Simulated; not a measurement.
# Gd: a series of runs

Runs on Gd, each read by itself: gap and moments.

Program: an electronic-structure code. Level of theory: DFT PBE+U, scalar-relativistic, plane waves, PAW. These are calculated values, not measurements.

1 further run of the same task is left out (it didn't finish).

### Step 1. The system as given

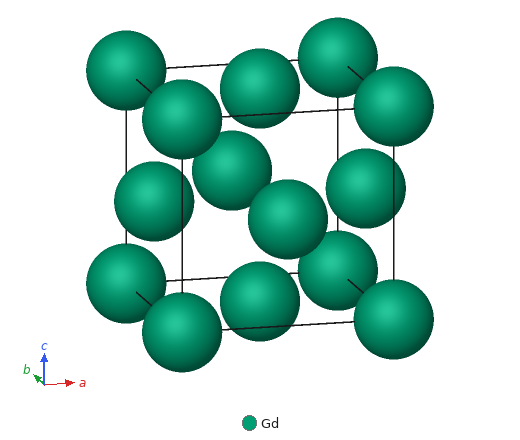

The starting structure, seen slightly off an axis (gadolinium teal). Atoms on the faces are drawn again on the opposite ones. The cell drawn here is the conventional one.

Coordinates:

```cif
data_structure
_symmetry_space_group_name_H-M 'P 1'
_symmetry_Int_Tables_number 1
_cell_length_a 3.6203
_cell_length_b 3.6203
_cell_length_c 5.1198
_cell_angle_alpha 90.000
_cell_angle_beta 90.000
_cell_angle_gamma 90.000
_cell_volume 67.10
loop_
_atom_site_label
_atom_site_type_symbol
_atom_site_fract_x
_atom_site_fract_y
_atom_site_fract_z
_atom_site_occupancy
Gd1 Gd 0.00000 0.00000 0.00000 1
Gd2 Gd 0.50000 0.50000 0.50000 1
```

### Step 2. Coarse mesh, to find the state of the open shells

Input file input.yaml:

```yaml
crystal:
  lattice:
    - [0.0, 2.5599117418, -2.5599117418]
    - [0.0, 2.5599117418, 2.5599117418]
    - [5.1198234836, 0.0, 0.0]
  atoms:
    - { symbol: Gd, position: [0.0, 0.0, 0.0], spin: 7.0 }
    - { symbol: Gd, position: [0.5, 0.5, 0.5], spin: -7.0 }
basis:
  ecutwfc: 420
  ecutrho_ratio: 4
kpoints:
  mp_grid: { grid: [4, 4, 3] }
hamiltonian:
  xc: pbe
  hubbard: { sites: [{ species: Gd, l: f, u_eff: 6.0 }] }
scf:
  occupations: { method: gaussian, width: 0.05 }
output:
  forces: true
  stress: true
  eigenvalues: true
  populations: true
  hubbard: { sites: [{ species: Gd, l: f }] }
magnetization:
  spin_polarized: true
```

Command:

```console
$ dft run input.yaml --threads 2 --pin off --max-ram 5120MiB --backend cpu --events-out ev --progress --plain --runs-dir out
```

Standard output, shortened:

```text
Warning: RAYON_NUM_THREADS=2 ignored (pool sized by the plan → 2); use --threads N
Gd: projections on atomic orbitals take those of the free atom [Kr 4d10] 4f7 5s2 5p6 5d1 6s2, of charge +0.00 (hamiltonian.pseudopotentials.projection_atoms); the dataset's partial waves leave at most 2.5e-4 of an orbital's norm unspanned inside its sphere
[...]
Pseudopotentials: kind: paw
Pseudopotential: Gd, paw, valence charge 18, recommended cutoff 420 eV (normal), Gd.paw
Functional definition: PBE
[...]
Crystal: 2 atoms, lattice volume = 67.102 Å³
Basis set: ecut = 420 eV, 1297 PW (Γ), exchange–correlation on 50×50×72 points (8 copies of the dense FFT grid, shifted against one another)
Bands: 30, of which v1, the nominal top of the filled ones, is band 18 counted from 1 (17 counted from 0)
Symmetry: 16 space group operations
Space group: P4/mmm (ITA 123), of the structure as read, at distance tolerance 4.1e-5 Å
Magnetic group: BNS 123.350 (UNI 1010), of the structure as read, at distance tolerance 4.1e-5 Å
k-points: 12 of 48
[...]
Starting moments: Σ|m| = 14 μB on 2 of 2 sites
Starting magnetic order: antiferromagnet; a translation exchanges its spin sublattices: spin-degenerate at every k-point
[...]
the translation (0.5, 0.5, 0.5) carries every atom to within crystal.symmetry.tolerance of an atom of its element with the starting moment reversed, but both spin channels are solved: the dense FFT box has an odd point count along it
[...]
E sigma→0 (E₀):  -18664.092152 eV
Entropy (-TS):   -0.004868 eV (-2.434 meV/atom)
Fermi energy:    12.122690 eV
[...]
--- Forces (eV/Å), atoms counted from 1 ---
  atom   1  Gd     0.00000000     0.00000000     0.00000000
  atom   2  Gd     0.00000000     0.00000000    -0.00000000
[...]
--- Stress (GPa, compression-positive) ---
        0.934705      -0.000000       0.000000
       -0.000000      -0.921782       0.000000
        0.000000       0.000000      -0.921782
  P = ⅓ Tr σ = -0.3030 GPa (-3.030 kbar)
--- Band table (eV; the first three rows and the last of 24) ---
[...]
Occupation matrices written to <dir>
--- Löwdin populations: 2 sites ---
  site symbol       q [e]    m [muB]
     0     Gd     17.9653     7.5344
     1     Gd     17.9654    -7.5344
  spilling = 0.001926 (of n_electrons = 36.000000)
--- Occupation matrices: 2 shells (run DFT+U table (all-electron-ortho-atomic); ε = 7.52e-4) ---
  Gd0 f_4F: site group Oh (m-3m); on the run's cell D4h (4/mmm)
  Gd0 f_4F up     Tr n = 6.9965  λ = 0.999 0.999 0.999 0.999 1.000 1.000 1.000  [7× z3 0.14 (T1u 0.43) T1u(0.43)/Eu(0.57)]
  Gd0 f_4F dn     Tr n = 0.0090  λ = 0.001 0.001 0.001 0.001 0.001 0.002 0.003  [5× z3 0.20 (T2u 0.60) T2u(0.60)/Eu(0.80) | 2× xyz 0.50 (A2u 0.50) A2u(0.50)/A2u(0.50)]
  Gd1 f_4F: site group Oh (m-3m); on the run's cell D4h (4/mmm)
  Gd1 f_4F up     Tr n = 0.0090  λ = 0.001 0.001 0.001 0.001 0.001 0.002 0.003  [5× z3 0.20 (T2u 0.60) T2u(0.60)/Eu(0.80) | 2× xyz 0.50 (A2u 0.50) A2u(0.50)/A2u(0.50)]
  Gd1 f_4F dn     Tr n = 6.9965  λ = 0.999 0.999 0.999 0.999 1.000 1.000 1.000  [7× z3 0.14 (T1u 0.43) T1u(0.43)/Eu(0.57)]
  Tr n, λ and their labels are of the run-group-symmetrised matrices; stabiliser: 32 of 64 elements of G0×{1,Θ} (closed), max defect 2.7e-7 at τ = 1.6e-4
```

Caution: the run may have ended on a state that is not the lowest.

Wall time 3.5 s (2 threads of Arm Neoverse V1, shared host); peak memory 0.39 GiB.

### Step 3. Coarse mesh, to find the state of the open shells

input.yaml: that of step 2 with these lines changed.

```diff
@@ -2,5 +2,5 @@
   lattice:
-    - [0.0, 2.5599117418, -2.5599117418]
-    - [0.0, 2.5599117418, 2.5599117418]
-    - [5.1198234836, 0.0, 0.0]
+    - [-2.5599117418, -2.5599117418, 5.1198234836]
+    - [-5.1198234836, -2.5599117418, 2.5599117418]
+    - [-2.5599117418, -5.1198234836, 2.5599117418]
   atoms:
@@ -12,3 +12,3 @@
 kpoints:
-  mp_grid: { grid: [4, 4, 3] }
+  mp_grid: { grid: [5, 5, 5] }
 hamiltonian:
```

Command:

```console
$ dft run input.yaml --threads 2 --pin off --max-ram 5120MiB --backend cpu --events-out ev --progress --plain --runs-dir out
```

Standard output, shortened:

```text
Warning: RAYON_NUM_THREADS=2 ignored (pool sized by the plan → 2); use --threads N
[...]
Gd: projections on atomic orbitals take those of the free atom [Kr 4d10] 4f7 5s2 5p6 5d1 6s2, of charge +0.00 (hamiltonian.pseudopotentials.projection_atoms); the dataset's partial waves leave at most 2.5e-4 of an orbital's norm unspanned inside its sphere
[...]
Pseudopotentials: kind: paw
Pseudopotential: Gd, paw, valence charge 18, recommended cutoff 420 eV (normal), Gd.paw
Functional definition: PBE
[...]
Crystal: 2 atoms, lattice volume = 67.102 Å³
Basis set: ecut = 420 eV, 1297 PW (Γ), FFT grids on a1−a3, a2−a3, a3, exchange–correlation on 50×50×90 points (8 copies of the dense FFT grid, shifted against one another)
Bands: 30, of which v1, the nominal top of the filled ones, is band 18 counted from 1 (17 counted from 0)
Symmetry: 12 space group operations
[...]
--- Occupation matrices: 2 shells (run DFT+U table (all-electron-ortho-atomic); ε = 2.18e-4) ---
  Gd0 f_4F: site group Oh (m-3m); on the run's cell D3d (-3m)
  Gd0 f_4F up     Tr n = 6.9964  λ = 0.999 0.999 0.999 0.999 1.000 1.000 1.000  [7× z3 0.14 (T1u 0.43) T1u(0.43)/Eu(0.57)]
  Gd0 f_4F dn     Tr n = 0.0086  λ = 0.000 0.001 0.001 0.001 0.002 0.002 0.003  [3× z(x2-y2) 0.33 (T2u 1.00) T2u(1.00)/Eu(0.67) | z3 0.31 (T1u 0.92) T1u(0.92)/A2u(1.00) | 2× z3 0.33 (T1u 1.00) T1u(1.00)/Eu(1.00) | xyz 0.92 (A2u 0.92) A2u(0.92)/A2u(1.00)]
  Gd1 f_4F: site group Oh (m-3m); on the run's cell D3d (-3m)
  Gd1 f_4F up     Tr n = 0.0086  λ = 0.000 0.001 0.001 0.001 0.002 0.002 0.003  [3× z(x2-y2) 0.33 (T2u 1.00) T2u(1.00)/Eu(0.67) | z3 0.31 (T1u 0.92) T1u(0.92)/A2u(1.00) | 2× z3 0.33 (T1u 1.00) T1u(1.00)/Eu(1.00) | xyz 0.92 (A2u 0.92) A2u(0.92)/A2u(1.00)]
  Gd1 f_4F dn     Tr n = 6.9964  λ = 0.999 0.999 0.999 0.999 1.000 1.000 1.000  [7× z3 0.14 (T1u 0.43) T1u(0.43)/Eu(0.57)]
  Tr n, λ and their labels are of the run-group-symmetrised matrices; stabiliser: 24 of 48 elements of G0×{1,Θ} (closed), max defect 1.3e-6 at τ = 4.6e-5
```

Caution: the run may have ended on a state that is not the lowest.

Run time: 4.8 s. Hardware: 2 threads of Arm Neoverse V1, shared host; peak memory 0.42 GiB.

### Step 4. The runs at a glance

| step | level | volume (Å³/atom) | pressure (GPa) | gap on the mesh (eV) | largest spin moment (μB) | time |
| --- | --- | --- | --- | --- | --- | --- |
| 2 | PBE+U, scalar-relativistic | 33.551 | -0.3 | metal | 7.33 | 3.5 s |
| 3 | PBE+U, scalar-relativistic | 33.551 | -0.5 | metal | 7.41 | 4.8 s |

Each row holds for the state that its run reached, which need not be the ground state, so the rows aren't joined into a trend here.
